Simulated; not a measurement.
# Spin waves in KMnF₃

KMnF₃, cubic, space group Pm3̄m (No. 221), with a = 4.189 Å. Magnons computed with PBEsol with a Hubbard term (U − J = 4.0 eV on Mn, a chosen value on which the result depends), from exchange couplings between the atomic moments.

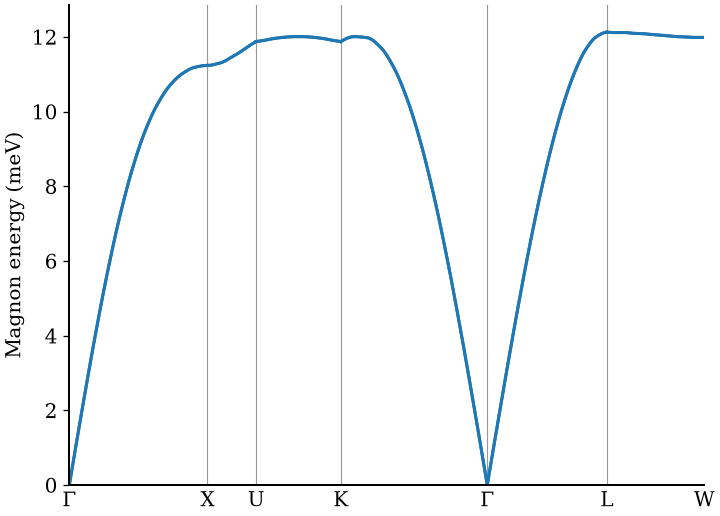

The order computed is antiferromagnetic, with moments of 4.19 μB on Mn. It is the lowest of the few orders that were tried for this material, which needn't be the order found in nature. Two branches, one for each magnetic atom of the cell and coinciding, reach up to 12.1 meV, at L. From Γ towards X the energy starts out roughly in proportion to the wavevector, as it should in an antiferromagnet. The path runs in the Brillouin zone of the magnetic cell, which is smaller than that of the crystal. The calculation knows no magnetic anisotropy, which would open a small gap at Γ.

Measured cost: 84 s on 4 threads of Arm Neoverse V1, shared host (SCF, exchange couplings and bands, from a saved state, PBEsol+U, spin-polarised, KMnF3, 10 atoms, k-mesh 3×6×6, cutoff 420 eV). The earlier runs whose files it reads are not counted.
